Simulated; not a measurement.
**Single-point calculation of CdHClO**

System: CdHClO (P6₃mc, 8 atoms in the cell).
Method: DFT LDA, scalar-relativistic, plane waves, PAW, no spin polarisation.

The structure derives from an entry of the Crystallography Open Database. Figures and captions count atoms from 1; the log counts them from 0 in places.

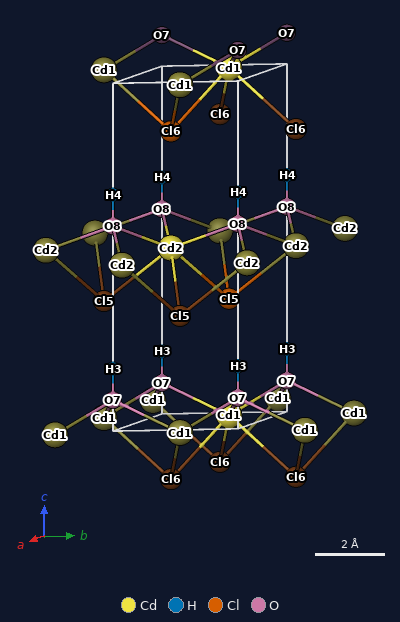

**Figure 1.** The structure (ball-and-stick view of the cell of the calculation, seen slightly off an axis; neighbours outside the cell are drawn fainter; atoms are numbered from 1 in the order of the input). An atom can appear more than once, as a periodic image.

## Input
```yaml
crystal:
  lattice:
    - [3.6648, 0.0, 0.0]
    - [-1.8324, 3.1738098998, 0.0]
    - [0.0, 0.0, 10.2305]
  atoms:
    - { symbol: Cd, position: [0.3333333333, 0.6666666667, 0.00791] }
    - { symbol: Cd, position: [0.6666666667, 0.3333333333, 0.50791] }
    - { symbol: H, position: [0.0, 0.0, 0.18] }
    - { symbol: H, position: [0.0, 0.0, 0.68] }
    - { symbol: Cl, position: [0.3333333333, 0.6666666667, 0.3433] }
    - { symbol: Cl, position: [0.6666666667, 0.3333333333, 0.8433] }
    - { symbol: O, position: [0.0, 0.0, 0.0892] }
    - { symbol: O, position: [0.0, 0.0, 0.5892] }
basis:
  ecutwfc: 420
  fft_grid_basis: typed
kpoints:
  mp_grid: { grid: [9, 9, 4] }
hamiltonian:
  xc: lda
  pseudopotentials: { kind: paw }
scf:
  occupations: { method: gaussian, width: 0.05 }
output:
  forces: true
  stress: true
  eigenvalues: true
  bader: true
  write_density: true
  volumetric_format: npy
```

Launched with:
```bash
dft run input.yaml --threads 2 --pin off --max-ram 4096MiB --backend cpu --events-out ev --progress --plain --runs-dir out
```

## The program's output
```
Engine: dft, aarch64-unknown-linux-gnu
Pseudopotentials: kind: paw
Pseudopotential: Cd, paw, valence charge 20, recommended cutoff 420 eV (normal), Cd.paw
Pseudopotential: H, paw, valence charge 1, recommended cutoff 420 eV (normal), H.paw
Pseudopotential: Cl, paw, valence charge 7, recommended cutoff 420 eV (normal), Cl.paw
Pseudopotential: O, paw, valence charge 6, recommended cutoff 420 eV (normal), O.paw
Functional definition: SPW92
  exchange = slater_x
  correlation = pw_c
Crystal: 8 atoms, lattice volume = 118.995 Å³
Basis set: ecut = 420 eV, 2303 PW (Γ)
Bands: 42, of which v1, the nominal top of the filled ones, is band 34 counted from 1 (33 counted from 0)
Symmetry: 12 space group operations
Space group: P63mc (ITA 186), of the structure as read, at distance tolerance 4.9e-5 Å
k-points: 36 of 324 (time reversal used)
Non-local potential: Cd, projectors of the file, l = 0: 3, l = 1: 2, l = 2: 2, l = 3: 1
Non-local potential: H, projectors of the file, l = 0: 2, l = 1: 1
Non-local potential: Cl, projectors of the file, l = 0: 2, l = 1: 2, l = 2: 2
Non-local potential: O, projectors of the file, l = 0: 2, l = 1: 2, l = 2: 1
PAW form: soft (Blöchl's): semilocal exchange-correlation on the pseudo side does not see the compensation charge
PAW frozen core: Cd, regenerated for the run's functional, and the local potential with it (the file was generated under x = pbe(κ = 0.804, μ = 0.2195149727645171), c = pbe(β = 0.06672455060314922))
PAW frozen core: Cl, regenerated for the run's functional, and the local potential with it (the file was generated under x = pbe(κ = 0.804, μ = 0.2195149727645171), c = pbe(β = 0.06672455060314922))
PAW frozen core: O, regenerated for the run's functional, and the local potential with it (the file was generated under x = pbe(κ = 0.804, μ = 0.2195149727645171), c = pbe(β = 0.06672455060314922))
PAW one-centre angular grid: Cd, 590 points (default); XC on 64 Gauss nodes
PAW one-centre angular grid: H, 110 points (default); XC on 64 Gauss nodes
PAW one-centre angular grid: Cl, 110 points (default); XC on 64 Gauss nodes
PAW one-centre angular grid: O, 110 points (default); XC on 64 Gauss nodes
Initial density: superposition of atomic densities (neutral atoms: chi_scale 0, normalization atom), corrected by the library's trained network
Initial wavefunctions: pseudopotential atomic-orbital guess
Functional: x = slater, c = lda
SCF iter   1: F=—  HF=-19469.294205 eV  |F-HF|=—  |Δ(HF+E_count)|=         —  Δρ=1.25e-2  dr2=1.65e-1  ethr=1.77e-3  ⟨swp⟩=6.1  Hψ=5855  notcnv=0  defer=19
preconditioner: auto → Resta (q_TF=auto, 2.485 Å⁻¹)  ε∞=4.4  [insulator: Δε(μ)=2.199 eV  Ē_g=13.298 eV  σ=0.050 eV  W_gap=1.00  n_scr=38 (ndim 8)  ℏωp=24.5 eV  f_vac=0.082  D(μ)=0.00/eV (n_scr^D=0)  ε∞_Penn≈4.4]
SCF iter   2: F=—  HF=-19469.246745 eV  |F-HF|=—  |Δ(HF+E_count)|=   4.75e-2  Δρ=4.83e-3  dr2=2.06e-2  ethr=2.43e-4  ⟨swp⟩=2.8  Hψ=2827  notcnv=0  defer=127
SCF iter   3: F=—  HF=-19469.241440 eV  |F-HF|=—  |Δ(HF+E_count)|=   5.30e-3  Δρ=2.07e-3  dr2=4.65e-3  ethr=3.03e-5  ⟨swp⟩=2.1  Hψ=2373  notcnv=0  defer=55
automatic band count: iteration 3 solves 40 bands in place of 42: the levels show a gap, and the empty bands left out lie too high to hold charge; the band table lists the bands solved (type scf.n_extra_bands for more)
SCF iter   4: F=—  HF=-19469.240197 eV  |F-HF|=—  |Δ(HF+E_count)|=   1.24e-3  Δρ=5.85e-4  dr2=2.98e-4  ethr=6.84e-6  ⟨swp⟩=2.0  Hψ=1812  notcnv=0  defer=55
SCF iter   5: F=—  HF=-19469.240190 eV  |F-HF|=—  |Δ(HF+E_count)|=   7.51e-6  Δρ=1.66e-4  dr2=3.02e-5  ethr=4.38e-7  ⟨swp⟩=2.0  Hψ=2317  notcnv=0  defer=55
SCF iter   6: F=—  HF=-19469.240197 eV  |F-HF|=—  |Δ(HF+E_count)|=   7.33e-6  Δρ=4.88e-5  dr2=3.62e-6  ethr=4.45e-8  ⟨swp⟩=2.5  Hψ=2305  notcnv=0  defer=55
SCF iter   7: F=—  HF=-19469.240199 eV  |F-HF|=—  |Δ(HF+E_count)|=   1.69e-6  Δρ=1.23e-5  dr2=2.15e-7  ethr=5.32e-9  ⟨swp⟩=2.6  Hψ=2108  notcnv=0  defer=55
SCF iter   8: F=-19469.240199 eV  HF=-19469.240199 eV  |F-HF|=2.83e-9  |Δ(HF+E_count)|=   1.33e-7  Δρ=2.61e-6  dr2=1.05e-8  ethr=1.47e-10  ⟨swp⟩=8.6  Hψ=5624  notcnv=0
SCF 1 converged in 8 iterations: F = -19469.240199 eV  dr2 = 1.05e-8
  greatest PAW one-centre occupation: 1.000 electrons in one spin orbital (limit 2), on the Cd atom at site 1 (counted from 0), in its partial waves of l = 0
```

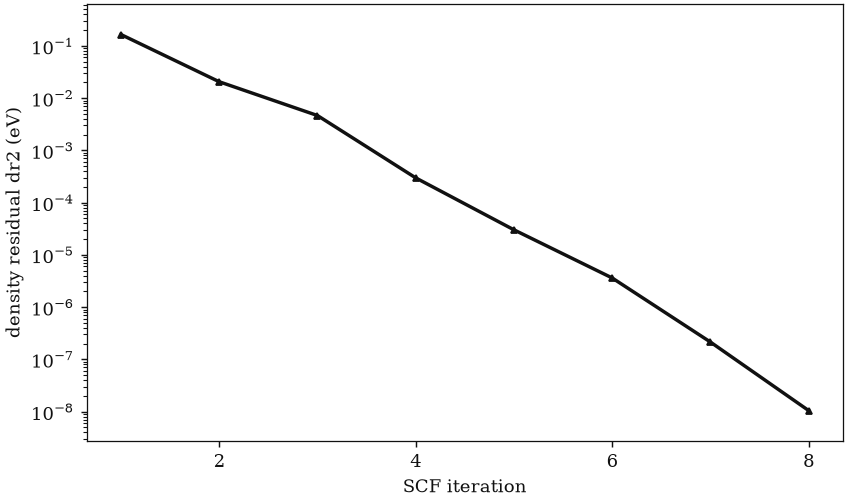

**Figure 2.** Convergence of the self-consistent field: density residual dr2 against the SCF iteration. The residual falls at every step.

```
SCF converged after 8 iterations
Free energy (F): -19469.240199 eV
Harris-Foulkes:  -19469.240199 eV  (|F-HF|=2.83e-9)
Internal energy: -19469.240199 eV  (E = F + TS)
E sigma→0 (E₀):  -19469.240199 eV
Fermi energy:    6.219942 eV
--- Per-component energies (eV) ---
  E_band       = -1080.999293
  E_kinetic    = 1708.020668
  E_local      = -9484.547911  (includes V_loc(G=0)·N_el)
  E_nonlocal   = 251.197606
  E_hartree    = 4248.251072
  E_xc         = -721.880281
  E_vxc        = -890.469048  (∫ρ·V_xc dr)
  E_paw        = -9445.631658  (= ΣΔE_a)
  E_vpaw       = -1161.703939  (= ΣTr[D̂ρ^β])
  E_aug_tail   = 0.002695  (compensation charges beyond the density's cutoff)
  E_ewald      = -6026.760353
  E_core_change = 2.107964  (= ΣΔE_core)
  E_smearing   = -0.000000  (= −TS)
  E_closure    = 0.000000  (closes the sum)
  Σ components = -19469.240199   (vs F -19469.240199, Δ=0.00e0)
--- Forces (eV/Å), atoms counted from 1 ---
  atom   1  Cd    -0.00000000    -0.00000000     0.05156489
  atom   2  Cd     0.00000000     0.00000000     0.05156489
  atom   3  H     -0.00000000    -0.00000000     2.90742552
  atom   4  H     -0.00000000     0.00000000     2.90742552
  atom   5  Cl     0.00000000     0.00000000     0.24004092
  atom   6  Cl    -0.00000000    -0.00000000     0.24004092
  atom   7  O      0.00000000     0.00000000    -3.19904705
  atom   8  O      0.00000000    -0.00000000    -3.19904705
  max |Σ_I F_I| component: 3.14e-5 eV/Å
--- Stress (GPa, compression-positive) ---
       -4.072572       0.000000      -0.000000
        0.000000      -4.072572       0.000000
       -0.000000       0.000000       3.888763
  P = ⅓ Tr σ = -1.4188 GPa (-14.188 kbar)
--- Band table (eV; the first three rows and the last of 36) ---
  k-point 0: bands = ["-94.5875", "-94.5875", "-55.7941", "-55.7941", "-55.7332", "-55.7332", "-55.7332", "-55.7332", "-12.8583", "-12.8339", "-8.4760", "-8.3892", "-1.9750", "-1.6811", "-1.4392", "-1.4392", "-1.4291", "-1.4291", "-0.7769", "-0.7769", "-0.7719", "-0.7719", "0.4010", "0.5099", "2.3584", "3.4736", "4.1418", "4.1418", "4.3336", "4.3336", "4.8932", "4.8932", "5.0583", "5.0583", "7.3809", "9.5513", "10.7883", "11.3234", "15.3331", "15.4492"]
  k-point 1: bands = ["-94.5875", "-94.5875", "-55.7941", "-55.7941", "-55.7332", "-55.7332", "-55.7332", "-55.7332", "-12.8548", "-12.8375", "-8.4634", "-8.4021", "-1.9341", "-1.7266", "-1.4377", "-1.4377", "-1.4305", "-1.4305", "-0.7762", "-0.7762", "-0.7727", "-0.7727", "0.4103", "0.4844", "2.5115", "3.2890", "4.1655", "4.1655", "4.2991", "4.2991", "4.9239", "4.9239", "5.0388", "5.0388", "7.6542", "9.1003", "11.0353", "11.3270", "15.2720", "15.3113"]
  k-point 2: bands = ["-94.5875", "-94.5875", "-55.7941", "-55.7941", "-55.7332", "-55.7332", "-55.7332", "-55.7332", "-12.8462", "-12.8462", "-8.4329", "-8.4329", "-1.8326", "-1.8326", "-1.4341", "-1.4341", "-1.4341", "-1.4341", "-0.7744", "-0.7744", "-0.7744", "-0.7744", "0.4397", "0.4397", "2.8856", "2.8856", "4.2269", "4.2269", "4.2269", "4.2269", "4.9865", "4.9865", "4.9865", "4.9865", "8.3202", "8.3202", "11.2727", "11.2727", "15.1900", "15.1900"]
  k-point 35: bands = ["-94.5873", "-94.5873", "-55.7937", "-55.7937", "-55.7357", "-55.7357", "-55.7354", "-55.7354", "-12.7074", "-12.7074", "-7.9935", "-7.9935", "-1.4686", "-1.4686", "-1.1133", "-1.1133", "-0.9598", "-0.9598", "-0.8405", "-0.8405", "-0.7845", "-0.7845", "0.7701", "0.7701", "1.4109", "1.4109", "2.5621", "2.5621", "3.0753", "3.0753", "3.5715", "3.5715", "4.8107", "4.8107", "10.8241", "10.8241", "13.0994", "13.0994", "13.5768", "13.5768"]
--- Bader charges: 8 sites ---
  site symbol  charge [e]  shift [e]
     0     Cd      1.1777     0.0021
     1     Cd      1.1777     0.0021
     2      H      0.6067     0.0044
     3      H      0.6067     0.0044
     4     Cl     -0.6016     0.0005
     5     Cl     -0.6016     0.0005
     6      O     -1.1828     0.0060
     7      O     -1.1828     0.0060
  estimated error of the sums over rays = 3.6e-4 e
```

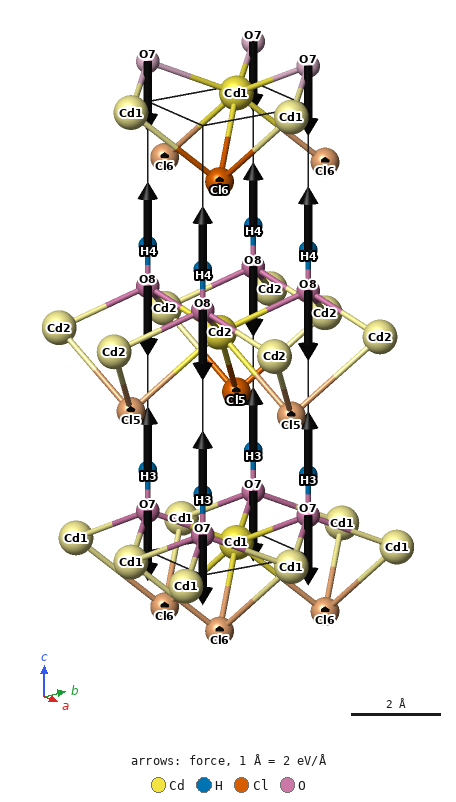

**Figure 3.** Forces on the atoms as black arrows (ball-and-stick view of the cell of the calculation, seen slightly off an axis; neighbours outside the cell are drawn fainter; atoms are numbered from 1 in the order of the input); the smallest are left out. The largest act on O7, O8 (3.20 eV/Å); H3, H4 (2.91 eV/Å). The geometry is not a stationary point of this energy.

## Key numbers

```tsv
quantity	value
outcome	converged
space group (tolerance 0.01 Å)	P6₃mc (186)
electrons treated	68
free energy	−19469.2402 eV
Fermi energy	6.220 eV
gap on the k-point mesh	2.32 eV
pressure	−1.42 GPa
largest force (length of the vector)	3.199 eV/Å
hardware	2 threads of Arm Neoverse N1, 98 GiB of memory available, shared host
wall time	64 s (CPU time 2.1 min)
peak memory	0.4 GiB
```
